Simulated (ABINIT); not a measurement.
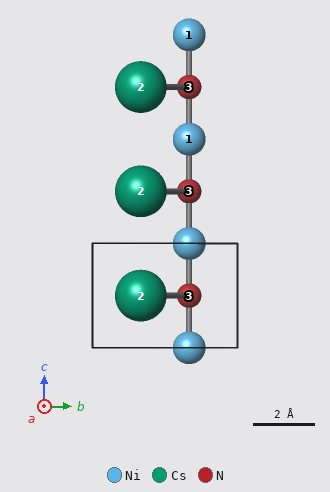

The input geometry (ball-and-stick view of the cell of the calculation, repeated 1 × 1 × 3, along the a axis; atoms are numbered from 1 in the order of the input). An atom can appear more than once, as a periodic image.

**CsNiN: hubbard response calculation (part 1 of 3)**

System: CsNiN (P-6m2, 3 atoms in the cell).
Method: Kohn-Sham DFT of a periodic cell, PBEsol, DFT+U, JTH PAW PBE v2.0, spin-polarised (ABINIT 10.8.3).

The structure derives from a Materials Project entry.

## The input
```
ndtset 2

pp_dirpath "./"
pseudos "Ni.GGA_PBE-JTH.xml, Cs.GGA_PBE-JTH.xml, N.GGA_PBE-JTH.xml"

acell 3*1.0
rprim
    10.4633492195     0.0000000000     0.0000000000
    -5.2316746099     9.0615262328     0.0000000000
     0.0000000000     0.0000000000     6.5132377755
ntypat 3
znucl 28 55 7
natom 3
typat 1 2 3
xred
            1/3            2/3            0.0
            2/3            1/3            1/2
            1/3            2/3            1/2

ecut 41.0
pawecutdg 63.0
pawxcdev 0

kptopt 2
ngkpt 3 3 4
nshiftk 1
shiftk 0.0 0.0 0.0

ixc -116133

nband 21
occopt 3
tsmear 0.05 eV

nsppol 2
spinat
     0.0000000000     0.0000000000     1.0000000000
     0.0000000000     0.0000000000     0.0000000000
     0.0000000000     0.0000000000     0.0000000000
nsym 1

usepawu 1
lpawu 2 -1 -1
upawu 0.0 0.0 0.0 eV
jpawu 0.0 0.0 0.0 eV
dmatpuopt 3

nstep 120
tolvrs 1.0e-9

prteig 0
prtebands 0
prtden 0
prtwf 0

irdwfk 1
macro_uj 1
pawujat 1
pawujv1 -0.1 eV
pawujv2 0.1 eV
```

## File gs.abi
```
pp_dirpath "./"
pseudos "Ni.GGA_PBE-JTH.xml, Cs.GGA_PBE-JTH.xml, N.GGA_PBE-JTH.xml"

acell 3*1.0
rprim
    10.4633492195     0.0000000000     0.0000000000
    -5.2316746099     9.0615262328     0.0000000000
     0.0000000000     0.0000000000     6.5132377755
ntypat 3
znucl 28 55 7
natom 3
typat 1 2 3
xred
            1/3            2/3            0.0
            2/3            1/3            1/2
            1/3            2/3            1/2

ecut 41.0
pawecutdg 63.0
pawxcdev 0

kptopt 2
ngkpt 3 3 4
nshiftk 1
shiftk 0.0 0.0 0.0

ixc -116133

nband 21
occopt 3
tsmear 0.05 eV

nsppol 2
spinat
     0.0000000000     0.0000000000     1.0000000000
     0.0000000000     0.0000000000     0.0000000000
     0.0000000000     0.0000000000     0.0000000000
nsym 1

usepawu 1
lpawu 2 -1 -1
upawu 0.0 0.0 0.0 eV
jpawu 0.0 0.0 0.0 eV
dmatpuopt 3

nstep 120
tolvrs 1.0e-9

prteig 0
prtebands 0
prtden 0
```

Machine: 4 threads of Arm Neoverse V2, 112 GiB of memory available, shared host.

Command:
```bash
mpirun --bind-to none -np 4 abinit gs.abi > log 2>&1
ln -s gso_WFK runi_DS1_WFK
ln -s gso_WFK runi_DS2_WFK
mpirun --bind-to none -np 4 abinit run.abi > log 2>&1
lruj runo_DS1_LRUJ.nc runo_DS2_LRUJ.nc > lruj.log 2>&1
```

## Log
```
.Version 10.8.3 of ABINIT
 DATASET    1 : space group P1 (#  1); Bravais aP (primitive triclinic)
================================================================================
 Values of the parameters that define the memory need for DATASET  1.
     intxc =       0    ionmov =       0      iscf =      17    lmnmax =      18
     lnmax =       6     mgfft =      64  mpssoang =       3    mqgrid =    3238
     natom =       3  nloc_mem =       2    nspden =       2   nspinor =       1
    nsppol =       2      nsym =       1    n1xccc =       1    ntypat =       3
    occopt =       3   xclevel =       2
       mpw =        7773          nfft =      163840          nkpt =          19
 PAW method is used; the additional fine FFT grid is defined by:
   mgfftf=        80    nfftf =    307200
================================================================================
================================================================================

 DATASET    2 : space group P1 (#  1); Bravais aP (primitive triclinic)
================================================================================
 Values of the parameters that define the memory need for DATASET  2.
     intxc =       0    ionmov =       0      iscf =      17    lmnmax =      18
     lnmax =       6     mgfft =      64  mpssoang =       3    mqgrid =    3238
     natom =       3  nloc_mem =       2    nspden =       2   nspinor =       1
    nsppol =       2      nsym =       1    n1xccc =       1    ntypat =       3
    occopt =       3   xclevel =       2
       mpw =        7773          nfft =      163840          nkpt =          19
 PAW method is used; the additional fine FFT grid is defined by:
   mgfftf=        80    nfftf =    307200
================================================================================
================================================================================

--------------------------------------------------------------------------------
------------- Echo of variables that govern the present computation ------------
--------------------------------------------------------------------------------
 -outvars: echo values of preprocessed input variables --------
            acell      1.0000000000E+00  1.0000000000E+00  1.0000000000E+00 Bohr
              amu      5.86900000E+01  1.32905430E+02  1.40067400E+01
         atvshift1      -0.00367   -0.00367   -0.00367   -0.00367   -0.00367
                        -0.00367   -0.00367   -0.00367   -0.00367   -0.00367
                         0.00000    0.00000    0.00000    0.00000    0.00000
                         0.00000    0.00000    0.00000    0.00000    0.00000
                         0.00000    0.00000    0.00000    0.00000    0.00000
                         0.00000    0.00000    0.00000    0.00000    0.00000
         atvshift2       0.00367    0.00367    0.00367    0.00367    0.00367
                         0.00367    0.00367    0.00367    0.00367    0.00367
                         0.00000    0.00000    0.00000    0.00000    0.00000
                         0.00000    0.00000    0.00000    0.00000    0.00000
                         0.00000    0.00000    0.00000    0.00000    0.00000
                         0.00000    0.00000    0.00000    0.00000    0.00000
           diemix      4.50000000E-01
        dmatpuopt           3
             ecut      4.10000000E+01 Hartree
           irdwfk           1
              ixc     -116133
           jdtset        1    2
           kptopt           2
         kptrlatt        3    0    0      0    3    0      0    0    4
          kptrlen      2.60529511E+01
            lpawu           2      -1      -1
         macro_uj        1
            natom           3
            nband          21
        natvshift        5
           ndtset           2
            ngfft          64      64      40
          ngfftdg          80      80      48
             nkpt          19
           nspden           2
           nsppol           2
            nstep         120
             nsym           1
           ntypat           3
           occopt           3
        pawecutdg      6.30000000E+01 Hartree
           pawujv1    -3.6749322176E-03 Hartree
           pawujv2     3.6749322176E-03 Hartree
         pawxcdev           0
           prtden           0
        prtebands           0
           prteig           0
            prtwf           0
            rprim      1.0463349219E+01  0.0000000000E+00  0.0000000000E+00
                      -5.2316746099E+00  9.0615262328E+00  0.0000000000E+00
                       0.0000000000E+00  0.0000000000E+00  6.5132377755E+00
          spgroup           1
           spinat      0.0000000000E+00  0.0000000000E+00  1.0000000000E+00
                       0.0000000000E+00  0.0000000000E+00  0.0000000000E+00
                       0.0000000000E+00  0.0000000000E+00  0.0000000000E+00
           tolvrs      1.00000000E-09
           tsmear      1.83746611E-03 Hartree
            typat      1  2  3
          usepawu           1
           useylm           1
           xangst     -5.2917984555E-11  3.1967687834E+00  0.0000000000E+00
                       2.7684829764E+00  1.5983843917E+00  1.7233284988E+00
                      -5.2917984555E-11  3.1967687834E+00  1.7233284988E+00
            xcart     -1.0000049794E-10  6.0410174885E+00  0.0000000000E+00
                       5.2316746097E+00  3.0205087443E+00  3.2566188878E+00
                      -1.0000049794E-10  6.0410174885E+00  3.2566188878E+00
             xred      3.3333333333E-01  6.6666666667E-01  0.0000000000E+00
                       6.6666666667E-01  3.3333333333E-01  5.0000000000E-01
                       3.3333333333E-01  6.6666666667E-01  5.0000000000E-01
            znucl       28.00000   55.00000    7.00000

================================================================================

 chkinp: Checking input parameters for consistency, jdtset=   1.

 chkinp: Checking input parameters for consistency, jdtset=   2.

================================================================================
== DATASET  1 ==================================================================

--- !DatasetInfo
iteration_state: {dtset: 1, }
dimensions: {natom: 3, nkpt: 19, mband: 21, nsppol: 2, nspinor: 1, nspden: 2, mpw: 7773, }
cutoff_energies: {ecut:  41.0, pawecutdg:  63.0, }
electrons: {nelect:   3.20000000E+01, charge:   0.00000000E+00, occopt:   3.00000000E+00, tsmear:   1.83746611E-03, }
meta: {optdriver: 0, ionmov: 0, optcell: 0, iscf: 17, paral_kgb: 0, }
...

 Real(R)+Recip(G) space primitive vectors, cartesian coordinates (Bohr,Bohr^-1):
 R(1)= 10.4633492  0.0000000  0.0000000  G(1)=  0.0955717  0.0551783  0.0000000
 R(2)= -5.2316746  9.0615262  0.0000000  G(2)=  0.0000000  0.1103567  0.0000000
 R(3)=  0.0000000  0.0000000  6.5132378  G(3)=  0.0000000  0.0000000  0.1535335
 Unit cell volume ucvol=  6.1754556E+02 bohr^3
 Angles (23,13,12)=  9.00000000E+01  9.00000000E+01  1.20000000E+02 degrees

 Coarse grid specifications (used for wave-functions):

 getcut: wavevector=  0.0000  0.0000  0.0000  ngfft=  64  64  40
         ecut(hartree)=     41.000   => boxcut(ratio)=   2.12203

 Fine grid specifications (used for densities):

 getcut: wavevector=  0.0000  0.0000  0.0000  ngfft=  80  80  48
         ecut(hartree)=     63.000   => boxcut(ratio)=   2.06257

--- Pseudopotential description ------------------------------------------------
- pspini: atom type   1  psp file is ./Ni.GGA_PBE-JTH.xml
 Pseudopotential format is: paw10
 basis_size (lnmax)=  6 (lmn_size= 18), orbitals=   0   0   1   1   2   2
 Spheres core radius: rc_sph= 1.81432190
 Shapefunction is SIN type: shapef(r)=[sin(pi*r/rshp)/(pi*r/rshp)]**2
 Radius for shape functions =  1.60094920
 Compensation charge density is not taken into account in XC energy/potential

- pspini: atom type   2  psp file is ./Cs.GGA_PBE-JTH.xml
 Pseudopotential format is: paw10
 basis_size (lnmax)=  6 (lmn_size= 18), orbitals=   0   0   1   1   2   2
 Spheres core radius: rc_sph= 2.20660278
 Shapefunction is SIN type: shapef(r)=[sin(pi*r/rshp)/(pi*r/rshp)]**2
 Radius for shape functions =  2.00394208
 Compensation charge density is not taken into account in XC energy/potential

- pspini: atom type   3  psp file is ./N.GGA_PBE-JTH.xml
 Pseudopotential format is: paw10
 basis_size (lnmax)=  4 (lmn_size=  8), orbitals=   0   0   1   1
 Spheres core radius: rc_sph= 1.20497474
 Shapefunction is SIN type: shapef(r)=[sin(pi*r/rshp)/(pi*r/rshp)]**2
 Radius for shape functions =  1.00243812
 Compensation charge density is not taken into account in XC energy/potential

   2.49063861E+03                                ecore*ucvol(ha*bohr**3)
--------------------------------------------------------------------------------

-inwffil : will read wavefunctions from disk file runi_DS1_WFK

 ******************************************
 DFT+U Method used: FLL
 ******************************************

================================================================================

--- !BeginCycle
iteration_state: {dtset: 1, }
solver: {iscf: 17, nstep: 120, nline: 4, wfoptalg: 10, }
tolerances: {tolvrs: 1.00E-09, }
...

     iter   Etot(hartree)      deltaE(h)  residm     nres2   difmagsph maxmagsph
 ETOT  1  -201.22579877894    -2.012E+02 1.433E-05 9.552E-02 5.225E-01 5.225E-01
 ETOT  2  -201.22598565972    -1.869E-04 4.177E-06 4.330E-01 2.396E-02 5.465E-01
 ETOT  3  -201.22573323628     2.524E-04 4.585E-05 6.972E-04 1.652E-02 5.300E-01
 ETOT  4  -201.22574229807    -9.062E-06 3.085E-06 5.218E-04 3.741E-04 5.299E-01
 ETOT  5  -201.22574189233     4.057E-07 1.674E-06 2.151E-04 5.956E-05 5.299E-01
 ETOT  6  -201.22574175302     1.393E-07 1.232E-05 4.163E-05 6.042E-05 5.299E-01
 ETOT  7  -201.22574174221     1.081E-08 1.024E-06 2.297E-06 1.835E-05 5.299E-01
 ETOT  8  -201.22574174576    -3.549E-09 6.695E-06 7.291E-07 1.961E-05 5.299E-01
 ETOT  9  -201.22574174788    -2.126E-09 6.596E-07 6.613E-07 1.193E-05 5.299E-01
 ETOT 10  -201.22574174800    -1.144E-10 4.058E-06 4.513E-08 9.273E-06 5.299E-01
 ETOT 11  -201.22574174813    -1.362E-10 4.260E-07 5.089E-09 4.250E-06 5.299E-01
 ETOT 12  -201.22574174815    -1.248E-11 2.462E-06 2.229E-09 3.288E-06 5.299E-01
 ETOT 13  -201.22574174815    -6.224E-12 2.694E-07 1.309E-09 1.063E-06 5.299E-01
 ETOT 14  -201.22574174816    -5.002E-12 1.516E-06 1.120E-10 9.142E-07 5.299E-01

 At SCF step   14       nres2   =  1.12E-10 < tolvrs=  1.00E-09 =>converged.

 Cartesian components of stress tensor (hartree/bohr^3)
  sigma(1 1)=  3.80860135E-05  sigma(3 2)=  2.77767290E-12
  sigma(2 2)=  3.80860243E-05  sigma(3 1)=  5.59188367E-13
  sigma(3 3)=  5.19261162E-05  sigma(2 1)=  1.98952564E-11

--- !ResultsGS
iteration_state: {dtset: 1, }
comment   : Summary of ground state results
lattice_vectors:
- [ 10.4633492,   0.0000000,   0.0000000, ]
- [ -5.2316746,   9.0615262,   0.0000000, ]
- [  0.0000000,   0.0000000,   6.5132378, ]
lattice_lengths: [  10.46335,   10.46335,    6.51324, ]
lattice_angles: [ 90.000,  90.000, 120.000, ] # degrees, (23, 13, 12)
lattice_volume:   6.1754556E+02
convergence: {deltae: -5.002E-12, res2:  1.120E-10, residm:  1.516E-06, diffor: null, }
etotal    :  -2.01225742E+02
entropy   :   0.00000000E+00
fermie    :   5.59903949E-02
cartesian_stress_tensor: # hartree/bohr^3
- [  3.80860135E-05,   1.98952564E-11,   5.59188367E-13, ]
- [  1.98952564E-11,   3.80860243E-05,   2.77767290E-12, ]
- [  5.59188367E-13,   2.77767290E-12,   5.19261162E-05, ]
pressure_GPa:  -1.2563E+00
xred      :
- [  3.3333E-01,   6.6667E-01,   0.0000E+00, Ni]
- [  6.6667E-01,   3.3333E-01,   5.0000E-01, Cs]
- [  3.3333E-01,   6.6667E-01,   5.0000E-01,  N]
cartesian_forces: # hartree/bohr
- [  2.38018793E-09,  -9.40247291E-09,   2.75443786E-10, ]
- [ -3.49060867E-09,   1.14021350E-08,  -4.46861475E-10, ]
- [  1.11042074E-09,  -1.99966204E-09,   1.71417689E-10, ]
force_length_stats: {min:   2.29370149E-09, max:   1.19328419E-08, mean:   7.97650504E-09, }
...

 Integrated electronic and magnetization densities in atomic spheres:
 ------------------------------------------------------------------------------------------------------------
 Radius=ratsph(iatom), smearing ratsm=  0.0000. Diff(up-dn)=approximate z local magnetic moment.
    Atom    Radius    up_density   dn_density  Total(up+dn)  Diff(up-dn)
    1 Ni   1.81432     8.210746     7.680817     15.891564     0.529929
    2 Cs   2.20660     2.689546     2.679458      5.369004     0.010088
    3  N   1.20497     1.333195     1.160857      2.494052     0.172338
 ------------------------------------------------------------------------------------------------------------
  Sum:                12.233487    11.521132     23.754619     0.712355
 Total magnetization (from the atomic spheres):                0.712355
 Total magnetization (exact up - dn):                          0.994244

 ---------- DFT+U DATA ---------------------------------------------------

 ====== For Atom     1, occupations for correlated orbitals. lpawu =   2

 Atom   1. Occ. for lpawu and for spin  1 =   3.97827
 Atom   1. Occ. for lpawu and for spin  2 =   3.45570
 => On atom   1,  local Mag. for lpawu is       -0.522572

 == Occupation matrix for correlated orbitals:

 Occupation matrix for spin  1
     0.86175    0.00000   -0.00000    0.00000    0.00000
     0.00000    0.77373    0.00000    0.00000   -0.00000
    -0.00000    0.00000    0.70732    0.00000    0.00000
     0.00000    0.00000    0.00000    0.77373    0.00000
     0.00000   -0.00000    0.00000    0.00000    0.86175

 Occupation matrix for spin  2
     0.85469    0.00000   -0.00000    0.00000    0.00000
     0.00000    0.52738    0.00000    0.00000   -0.00000
    -0.00000    0.00000    0.69156    0.00000    0.00000
     0.00000    0.00000    0.00000    0.52738    0.00000
     0.00000   -0.00000    0.00000    0.00000    0.85469

 ---------- calculate U, (J) start ----------

 All pawujat  ok and equal to   1
 macro_uj=1 and nspden=2: standard determination of Hubbard U-parameter

*********************************************************************
************************  Linear Response U  ************************

 Info printed for perturbed atom:    1

  Perturbations           Occupations
 --------------- -----------------------------
    alpha [eV]     Unscreened      Screened
 --------------- -----------------------------
   0.0000000000   7.4219844134   7.4219844134
  -0.1000000000   7.4413032083   7.4339735130

                    Scalar response functions:
                    Chi0 [eV^-1]:     -0.42931
                    Chi [eV^-1]:      -0.11989

 The scalar U from the two-point regression scheme is   6.01157 eV.
*********************************************************************
*********************************************************************
Note: For more reliable linear regressions of the response
matrices, it is advised that you have more than two points.
See the LRUJ protocol for more information.

 URES      ii    nat       r_max    U(J)[eV]   U_ASA[eV]   U_inf[eV]
 URES       1      1     0.00000     1.50289     1.20943     1.16992
 URES       2      8    13.38930     5.26940     4.24046     4.10194
 URES       3     27    17.83510     5.78921     4.65877     4.50658
 URES       4     64    26.77870     5.91766     4.76214     4.60658
 URES       5    125    31.44580     5.96348     4.79901     4.64225
 URES       6    216    40.16800     5.98374     4.81532     4.65802

 ---------- calculate U, (J) end --------------
```

Timing: the ABINIT run behind this (3 atoms in its input) took 4.3 min of wall time on 4 MPI ranks of Arm Neoverse V2. The machine was shared with other jobs, which can slow a run.
